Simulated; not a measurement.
Run report: C3H6InNO, single-point calculation

C3H6InNO, SMILES [CH3][In]([CH3])[N]=C=O, computed with RKS wB97X-V/STO-3G.

The geometry comes from this level: PBE0-D4/def2-TZVP.

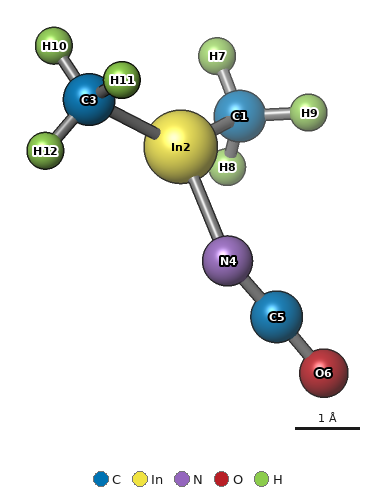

**Figure 1.** The structure as given in the input (ball-and-stick view, seen at a tilt; atoms are numbered from 1 in the order of the input). Sticks mark near contacts.

### The input
```yaml
crystal:
  periodic: [false, false, false]
  atoms:
    - {symbol: C, position_ang: [-1.486053, -0.430815, 1.379855]}
    - {symbol: In, position_ang: [0.178080, -0.220295, 0.060416]}
    - {symbol: C, position_ang: [2.034437, -1.139503, -0.433544]}
    - {symbol: N, position_ang: [-0.076401, 1.435162, -1.160451]}
    - {symbol: C, position_ang: [-0.838465, 2.329949, -1.395347]}
    - {symbol: O, position_ang: [-1.550770, 3.223937, -1.663488]}
    - {symbol: H, position_ang: [-1.378800, -1.288777, 2.042166]}
    - {symbol: H, position_ang: [-2.394334, -0.542683, 0.785652]}
    - {symbol: H, position_ang: [-1.579274, 0.478399, 1.975781]}
    - {symbol: H, position_ang: [2.153902, -2.111763, 0.042211]}
    - {symbol: H, position_ang: [2.846617, -0.483015, -0.116202]}
    - {symbol: H, position_ang: [2.091061, -1.250577, -1.517050]}
basis:
  gaussian: {orbitals: STO-3G, final_grid: {core_spheres: 5, valence_spheres: 4, degree: 11}}
hamiltonian: {xc: {name: wB97X-V}, pseudopotentials: {relativity: scalar}}
```

Launch command:
```bash
dft run in.yaml --threads 4 --pin off --events-out ev --progress --plain --max-ram 10444MiB
```

### The program's output
```
Functional definition: wB97X-V
  name "wB97X-V"
  cite "Mardirossian & Head-Gordon, Phys. Chem. Chem. Phys. 16, 9904 (2014) doi:10.1039/C3CP54374A"
  cite "Becke, J. Chem. Phys. 107, 8554 (1997) doi:10.1063/1.475007"
  cite "Vydrov & Van Voorhis, J. Chem. Phys. 133, 244103 (2010) doi:10.1063/1.3521275"
  parameter omega = 0.3/bohr
  parameter cx = 0.167
  parameter cx1 = 0.603
  parameter cx2 = 1.194
  parameter css0 = 0.556
  parameter css1 = -0.257
  parameter cos0 = 1.219
  parameter cos1 = -1.850
  parameter b = 6.0
  parameter c = 0.01
  exchange = spin_sum(e_x_unif_sr(omega)*poly(b97_u_x, 1 - cx, cx1, cx2)) + cx*exact_x_sr(omega) + exact_x_lr(omega)
  correlation = spin_sum(e_c_pw_same_spin*poly(b97_u_same, css0, css1))
      + integral(e_c_pw_opposite_spin*poly(b97_u_opposite, cos0, cos1)) + vv10(b, c)
804 factors; integrals over basis functions are off by at most 9.2e-5 eV
219 factors; integrals over basis functions are off by at most 1.8e-6 eV
mean field evaluation 1: about -163961.1930 eV, gradient 3.4e1 eV
mean field evaluation 2: about -163962.6438 eV, gradient 2.9e1 eV
mean field evaluation 4: about -163964.5995 eV, gradient 2.7e0 eV
mean field evaluation 8: about -163964.5240 eV, gradient 7.4e-2 eV
mean field evaluation 16: about -163964.5241 eV, gradient 2.7e-5 eV
mean field -163964.52405316 eV, -6025.5851198076 hartree, gradient 2.7e-5 eV, S^2 0.000000; 0 other end points of the search recorded, 0 dependent functions left out
reference -163964.52405029 eV, -6025.5851197020 hartree; 44, 44 occupied and 14, 14 virtual orbitals, 804 factors
Total energy: -163964.52405029 eV, -6025.5851197020 hartree
Relativity: scalar
```

### Results in brief

- outcome: converged
- total energy: −163964.5241 eV
- SCF solution under orbital rotations: stable
- hardware: 4 threads of Arm Neoverse V2, 23 GiB of memory available, shared host
- wall time: 1.8 s (CPU time 6.5 s)
- peak memory: 0.51 GiB
